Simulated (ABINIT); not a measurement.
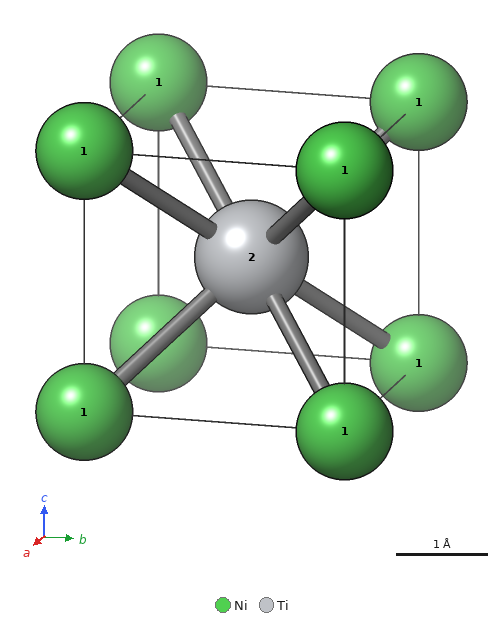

The structure (ball-and-stick view of the cell of the calculation, seen slightly off an axis; atoms are numbered from 1 in the order of the input). An atom can appear more than once, as a periodic image.

TiNi: phonon calculation (part 1 of 4)

The run: phonon calculation of TiNi (Pm-3m, 2 atoms in the cell). Method and program: Kohn-Sham DFT of a periodic cell, LDA, PseudoDojo NC SR LDA v0.4.1 standard, spin-polarised (ABINIT 10.8.3).

The structure derives from a Materials Project entry.

**Input**
```
# Datasets
ndtset 2

# Pseudopotentials
pp_dirpath "./"
pseudos "Ni.upf, Ti.upf"

# Structure
acell 5.646626628 5.646626628 5.646626628
rprim
     1.0000000000     0.0000000000     0.0000000000
     0.0000000000     1.0000000000     0.0000000000
     0.0000000000     0.0000000000     1.0000000000
ntypat 2
znucl 28 22
natom 2
typat 1 2
xred
            0.0            0.0            0.0
            1/2            1/2            1/2

# Plane-wave basis
ecut 46.0

# k points
ngkpt 12 12 12
nshiftk 1
shiftk 0.0 0.0 0.0

# Exchange and correlation
ixc 7

# Bands and occupations
nband 24
occopt 7
tsmear 0.00734986

# Spin
nsppol 2
spinat
     0.0000000000     0.0000000000     1.0000000000
     0.0000000000     0.0000000000     1.0000000000

# SCF cycle
nstep 80

# Output
prteig 0
prtebands 0
prtwf 0
prtden 0
prtpot 0

# Dataset 1: ground state
kptopt1 1
tolvrs1 1.0e-15
prtwf1 1
tolwfr1 1.0e-14
nbdbuf1 4
nline1 6

# Dataset 2: response at q = 0 to atomic displacements
rfphon2 1
rfatpol2 1 2
rfdir2 1 1 1
getwfk2 1
kptopt2 2
nqpt2 1
qpt2 0.0 0.0 0.0
tolvrs2 1.0e-9
```

**File mrgddb.in**
```
merged_DDB
TiNi
2
runo_DS1_DDB
runo_DS2_DDB
```

**File anaddb.abi**
```
ddb_filepath "merged_DDB"
output_file "anaddb.abo"
outdata_prefix "ana"
asr 1
chneut 0
dipdip 0
dieflag 0
enunit 0
eivec 1
nph1l 1
qph1l 0.0 0.0 0.0 1.0
```

Launch command:
```bash
mpirun --bind-to none -np 4 abinit run.abi > log 2>&1
mrgddb < mrgddb.in > mrgddb.log 2>&1
anaddb anaddb.abi > anaddb.log 2>&1
```

**What the program printed**
```
.Version 10.8.3 of ABINIT
 DATASET    1 : space group Pm -3 m (#221); Bravais cP (primitive cubic)
================================================================================
 Values of the parameters that define the memory need for DATASET  1.
     intxc =       0    ionmov =       0      iscf =       7    lmnmax =       6
     lnmax =       6     mgfft =      36  mpssoang =       3    mqgrid =    3001
     natom =       2  nloc_mem =       1    nspden =       2   nspinor =       1
    nsppol =       2      nsym =      48    n1xccc =    2501    ntypat =       2
    occopt =       7   xclevel =       1
       mpw =        2706          nfft =       46656          nkpt =          84
================================================================================
================================================================================

 DATASET    2 : space group Pm -3 m (#221); Bravais cP (primitive cubic)
================================================================================
 Values of the parameters that define the memory need for DATASET  2 (RF).
     intxc =       0      iscf =       7    lmnmax =       6     lnmax =       6
     mgfft =      36  mpssoang =       3    mqgrid =    3001     natom =       2
  nloc_mem =       1    nspden =       2   nspinor =       1    nsppol =       2
      nsym =      48    n1xccc =    2501    ntypat =       2    occopt =       7
   xclevel =       1
      nfft =       46656          nkpt =         868
================================================================================
================================================================================

--------------------------------------------------------------------------------
------------- Echo of variables that govern the present computation ------------
--------------------------------------------------------------------------------
 -outvars: echo values of preprocessed input variables --------
            acell      5.6466266280E+00  5.6466266280E+00  5.6466266280E+00 Bohr
              amu      5.86900000E+01  4.78800000E+01
             ecut      4.60000000E+01 Hartree
           getwfk1          0
           getwfk2          1
                       outvar_i_n : Printing only first  50 k-points.
              ixc           7
           jdtset        1    2
                       outvar_i_n : Printing only first  50 k-points.
           kptopt1          1
           kptopt2          2
         kptrlatt       12    0    0      0   12    0      0    0   12
          kptrlen      6.77595195E+01
            natom           2
            nband1         24
            nband2         24
           nbdbuf1          4
           nbdbuf2          2
           ndtset           2
            ngfft          36      36      36
             nkpt1         84
             nkpt2        868
            nline1          6
            nline2          4
             nqpt1          0
             nqpt2          1
           nspden           2
           nsppol           2
            nstep          80
             nsym          48
           ntypat           2
                       prtocc : prtvol=0, do not print more k-points.
                       1.000000  1.000000  1.000000  1.000000  1.000000  1.000000
                       1.000000  1.000000  1.000000  1.000000  1.000000  1.000000
                       1.000000  1.000000  1.000000  0.000000  0.000000  0.000000
                       0.000000  0.000000  0.000000  0.000000  0.000000  0.000000
                       1.000000  1.000000  1.000000  1.000000  1.000000  1.000000
                       1.000000  1.000000  1.000000  1.000000  1.000000  1.000000
                       1.000000  1.000000  1.000000  0.000000  0.000000  0.000000
                       0.000000  0.000000  0.000000  0.000000  0.000000  0.000000
                       1.000000  1.000000  1.000000  1.000000  1.000000  1.000000
                       1.000000  1.000000  1.000000  1.000000  1.000000  1.000000
                       1.000000  1.000000  1.000000  0.000000  0.000000  0.000000
                       0.000000  0.000000  0.000000  0.000000  0.000000  0.000000
                       1.000000  1.000000  1.000000  1.000000  1.000000  1.000000
                       1.000000  1.000000  1.000000  1.000000  1.000000  1.000000
                       1.000000  1.000000  1.000000  0.000000  0.000000  0.000000
                       0.000000  0.000000  0.000000  0.000000  0.000000  0.000000
                       1.000000  1.000000  1.000000  1.000000  1.000000  1.000000
                       1.000000  1.000000  1.000000  1.000000  1.000000  1.000000
                       1.000000  1.000000  1.000000  0.000000  0.000000  0.000000
                       0.000000  0.000000  0.000000  0.000000  0.000000  0.000000
                       1.000000  1.000000  1.000000  1.000000  1.000000  1.000000
                       1.000000  1.000000  1.000000  1.000000  1.000000  1.000000
                       1.000000  1.000000  1.000000  0.000000  0.000000  0.000000
                       0.000000  0.000000  0.000000  0.000000  0.000000  0.000000
                       1.000000  1.000000  1.000000  1.000000  1.000000  1.000000
                       1.000000  1.000000  1.000000  1.000000  1.000000  1.000000
                       1.000000  1.000000  1.000000  0.000000  0.000000  0.000000
                       0.000000  0.000000  0.000000  0.000000  0.000000  0.000000
                       1.000000  1.000000  1.000000  1.000000  1.000000  1.000000
                       1.000000  1.000000  1.000000  1.000000  1.000000  1.000000
                       1.000000  1.000000  1.000000  0.000000  0.000000  0.000000
                       0.000000  0.000000  0.000000  0.000000  0.000000  0.000000
                       1.000000  1.000000  1.000000  1.000000  1.000000  1.000000
                       1.000000  1.000000  1.000000  1.000000  1.000000  1.000000
                       1.000000  1.000000  1.000000  0.000000  0.000000  0.000000
                       0.000000  0.000000  0.000000  0.000000  0.000000  0.000000
                       1.000000  1.000000  1.000000  1.000000  1.000000  1.000000
                       1.000000  1.000000  1.000000  1.000000  1.000000  1.000000
                       1.000000  1.000000  1.000000  0.000000  0.000000  0.000000
                       0.000000  0.000000  0.000000  0.000000  0.000000  0.000000
                       1.000000  1.000000  1.000000  1.000000  1.000000  1.000000
                       1.000000  1.000000  1.000000  1.000000  1.000000  1.000000
                       1.000000  1.000000  1.000000  0.000000  0.000000  0.000000
                       0.000000  0.000000  0.000000  0.000000  0.000000  0.000000
                       1.000000  1.000000  1.000000  1.000000  1.000000  1.000000
                       1.000000  1.000000  1.000000  1.000000  1.000000  1.000000
                       1.000000  1.000000  1.000000  0.000000  0.000000  0.000000
                       0.000000  0.000000  0.000000  0.000000  0.000000  0.000000
                       1.000000  1.000000  1.000000  1.000000  1.000000  1.000000
                       1.000000  1.000000  1.000000  1.000000  1.000000  1.000000
                       1.000000  1.000000  1.000000  0.000000  0.000000  0.000000
                       0.000000  0.000000  0.000000  0.000000  0.000000  0.000000
                       1.000000  1.000000  1.000000  1.000000  1.000000  1.000000
                       1.000000  1.000000  1.000000  1.000000  1.000000  1.000000
                       1.000000  1.000000  1.000000  0.000000  0.000000  0.000000
                       0.000000  0.000000  0.000000  0.000000  0.000000  0.000000
                       1.000000  1.000000  1.000000  1.000000  1.000000  1.000000
                       1.000000  1.000000  1.000000  1.000000  1.000000  1.000000
                       1.000000  1.000000  1.000000  0.000000  0.000000  0.000000
                       0.000000  0.000000  0.000000  0.000000  0.000000  0.000000
                       1.000000  1.000000  1.000000  1.000000  1.000000  1.000000
                       1.000000  1.000000  1.000000  1.000000  1.000000  1.000000
                       1.000000  1.000000  1.000000  0.000000  0.000000  0.000000
                       0.000000  0.000000  0.000000  0.000000  0.000000  0.000000
                       1.000000  1.000000  1.000000  1.000000  1.000000  1.000000
                       1.000000  1.000000  1.000000  1.000000  1.000000  1.000000
                       1.000000  1.000000  1.000000  0.000000  0.000000  0.000000
                       0.000000  0.000000  0.000000  0.000000  0.000000  0.000000
                       1.000000  1.000000  1.000000  1.000000  1.000000  1.000000
                       1.000000  1.000000  1.000000  1.000000  1.000000  1.000000
                       1.000000  1.000000  1.000000  0.000000  0.000000  0.000000
                       0.000000  0.000000  0.000000  0.000000  0.000000  0.000000
                       1.000000  1.000000  1.000000  1.000000  1.000000  1.000000
                       1.000000  1.000000  1.000000  1.000000  1.000000  1.000000
                       1.000000  1.000000  1.000000  0.000000  0.000000  0.000000
                       0.000000  0.000000  0.000000  0.000000  0.000000  0.000000
                       1.000000  1.000000  1.000000  1.000000  1.000000  1.000000
                       1.000000  1.000000  1.000000  1.000000  1.000000  1.000000
                       1.000000  1.000000  1.000000  0.000000  0.000000  0.000000
                       0.000000  0.000000  0.000000  0.000000  0.000000  0.000000
                       1.000000  1.000000  1.000000  1.000000  1.000000  1.000000
                       1.000000  1.000000  1.000000  1.000000  1.000000  1.000000
                       1.000000  1.000000  1.000000  0.000000  0.000000  0.000000
                       0.000000  0.000000  0.000000  0.000000  0.000000  0.000000
                       1.000000  1.000000  1.000000  1.000000  1.000000  1.000000
                       1.000000  1.000000  1.000000  1.000000  1.000000  1.000000
                       1.000000  1.000000  1.000000  0.000000  0.000000  0.000000
                       0.000000  0.000000  0.000000  0.000000  0.000000  0.000000
                       1.000000  1.000000  1.000000  1.000000  1.000000  1.000000
                       1.000000  1.000000  1.000000  1.000000  1.000000  1.000000
                       1.000000  1.000000  1.000000  0.000000  0.000000  0.000000
                       0.000000  0.000000  0.000000  0.000000  0.000000  0.000000
                       1.000000  1.000000  1.000000  1.000000  1.000000  1.000000
                       1.000000  1.000000  1.000000  1.000000  1.000000  1.000000
                       1.000000  1.000000  1.000000  0.000000  0.000000  0.000000
                       0.000000  0.000000  0.000000  0.000000  0.000000  0.000000
                       1.000000  1.000000  1.000000  1.000000  1.000000  1.000000
                       1.000000  1.000000  1.000000  1.000000  1.000000  1.000000
                       1.000000  1.000000  1.000000  0.000000  0.000000  0.000000
                       0.000000  0.000000  0.000000  0.000000  0.000000  0.000000
                       1.000000  1.000000  1.000000  1.000000  1.000000  1.000000
                       1.000000  1.000000  1.000000  1.000000  1.000000  1.000000
                       1.000000  1.000000  1.000000  0.000000  0.000000  0.000000
                       0.000000  0.000000  0.000000  0.000000  0.000000  0.000000
                       1.000000  1.000000  1.000000  1.000000  1.000000  1.000000
                       1.000000  1.000000  1.000000  1.000000  1.000000  1.000000
                       1.000000  1.000000  1.000000  0.000000  0.000000  0.000000
                       0.000000  0.000000  0.000000  0.000000  0.000000  0.000000
                       1.000000  1.000000  1.000000  1.000000  1.000000  1.000000
                       1.000000  1.000000  1.000000  1.000000  1.000000  1.000000
                       1.000000  1.000000  1.000000  0.000000  0.000000  0.000000
                       0.000000  0.000000  0.000000  0.000000  0.000000  0.000000
                       1.000000  1.000000  1.000000  1.000000  1.000000  1.000000
                       1.000000  1.000000  1.000000  1.000000  1.000000  1.000000
                       1.000000  1.000000  1.000000  0.000000  0.000000  0.000000
                       0.000000  0.000000  0.000000  0.000000  0.000000  0.000000
                       1.000000  1.000000  1.000000  1.000000  1.000000  1.000000
                       1.000000  1.000000  1.000000  1.000000  1.000000  1.000000
                       1.000000  1.000000  1.000000  0.000000  0.000000  0.000000
                       0.000000  0.000000  0.000000  0.000000  0.000000  0.000000
                       1.000000  1.000000  1.000000  1.000000  1.000000  1.000000
                       1.000000  1.000000  1.000000  1.000000  1.000000  1.000000
                       1.000000  1.000000  1.000000  0.000000  0.000000  0.000000
                       0.000000  0.000000  0.000000  0.000000  0.000000  0.000000
                       1.000000  1.000000  1.000000  1.000000  1.000000  1.000000
                       1.000000  1.000000  1.000000  1.000000  1.000000  1.000000
                       1.000000  1.000000  1.000000  0.000000  0.000000  0.000000
                       0.000000  0.000000  0.000000  0.000000  0.000000  0.000000
                       1.000000  1.000000  1.000000  1.000000  1.000000  1.000000
                       1.000000  1.000000  1.000000  1.000000  1.000000  1.000000
                       1.000000  1.000000  1.000000  0.000000  0.000000  0.000000
                       0.000000  0.000000  0.000000  0.000000  0.000000  0.000000
                       1.000000  1.000000  1.000000  1.000000  1.000000  1.000000
                       1.000000  1.000000  1.000000  1.000000  1.000000  1.000000
                       1.000000  1.000000  1.000000  0.000000  0.000000  0.000000
                       0.000000  0.000000  0.000000  0.000000  0.000000  0.000000
                       1.000000  1.000000  1.000000  1.000000  1.000000  1.000000
                       1.000000  1.000000  1.000000  1.000000  1.000000  1.000000
                       1.000000  1.000000  1.000000  0.000000  0.000000  0.000000
                       0.000000  0.000000  0.000000  0.000000  0.000000  0.000000
                       1.000000  1.000000  1.000000  1.000000  1.000000  1.000000
                       1.000000  1.000000  1.000000  1.000000  1.000000  1.000000
                       1.000000  1.000000  1.000000  0.000000  0.000000  0.000000
                       0.000000  0.000000  0.000000  0.000000  0.000000  0.000000
                       1.000000  1.000000  1.000000  1.000000  1.000000  1.000000
                       1.000000  1.000000  1.000000  1.000000  1.000000  1.000000
                       1.000000  1.000000  1.000000  0.000000  0.000000  0.000000
                       0.000000  0.000000  0.000000  0.000000  0.000000  0.000000
                       1.000000  1.000000  1.000000  1.000000  1.000000  1.000000
                       1.000000  1.000000  1.000000  1.000000  1.000000  1.000000
                       1.000000  1.000000  1.000000  0.000000  0.000000  0.000000
                       0.000000  0.000000  0.000000  0.000000  0.000000  0.000000
                       1.000000  1.000000  1.000000  1.000000  1.000000  1.000000
                       1.000000  1.000000  1.000000  1.000000  1.000000  1.000000
                       1.000000  1.000000  1.000000  0.000000  0.000000  0.000000
                       0.000000  0.000000  0.000000  0.000000  0.000000  0.000000
                       1.000000  1.000000  1.000000  1.000000  1.000000  1.000000
                       1.000000  1.000000  1.000000  1.000000  1.000000  1.000000
                       1.000000  1.000000  1.000000  0.000000  0.000000  0.000000
                       0.000000  0.000000  0.000000  0.000000  0.000000  0.000000
                       1.000000  1.000000  1.000000  1.000000  1.000000  1.000000
                       1.000000  1.000000  1.000000  1.000000  1.000000  1.000000
                       1.000000  1.000000  1.000000  0.000000  0.000000  0.000000
                       0.000000  0.000000  0.000000  0.000000  0.000000  0.000000
                       1.000000  1.000000  1.000000  1.000000  1.000000  1.000000
                       1.000000  1.000000  1.000000  1.000000  1.000000  1.000000
                       1.000000  1.000000  1.000000  0.000000  0.000000  0.000000
                       0.000000  0.000000  0.000000  0.000000  0.000000  0.000000
                       1.000000  1.000000  1.000000  1.000000  1.000000  1.000000
                       1.000000  1.000000  1.000000  1.000000  1.000000  1.000000
                       1.000000  1.000000  1.000000  0.000000  0.000000  0.000000
                       0.000000  0.000000  0.000000  0.000000  0.000000  0.000000
                       1.000000  1.000000  1.000000  1.000000  1.000000  1.000000
                       1.000000  1.000000  1.000000  1.000000  1.000000  1.000000
                       1.000000  1.000000  1.000000  0.000000  0.000000  0.000000
                       0.000000  0.000000  0.000000  0.000000  0.000000  0.000000
                       1.000000  1.000000  1.000000  1.000000  1.000000  1.000000
                       1.000000  1.000000  1.000000  1.000000  1.000000  1.000000
                       1.000000  1.000000  1.000000  0.000000  0.000000  0.000000
                       0.000000  0.000000  0.000000  0.000000  0.000000  0.000000
                       1.000000  1.000000  1.000000  1.000000  1.000000  1.000000
                       1.000000  1.000000  1.000000  1.000000  1.000000  1.000000
                       1.000000  1.000000  1.000000  0.000000  0.000000  0.000000
                       0.000000  0.000000  0.000000  0.000000  0.000000  0.000000
                       1.000000  1.000000  1.000000  1.000000  1.000000  1.000000
                       1.000000  1.000000  1.000000  1.000000  1.000000  1.000000
                       1.000000  1.000000  1.000000  0.000000  0.000000  0.000000
```

The LDA phonon run behind this took 7.5 min of wall time on 4 MPI ranks of Intel Xeon 6975P-C (Granite Rapids). The host was shared, so the time is rough.
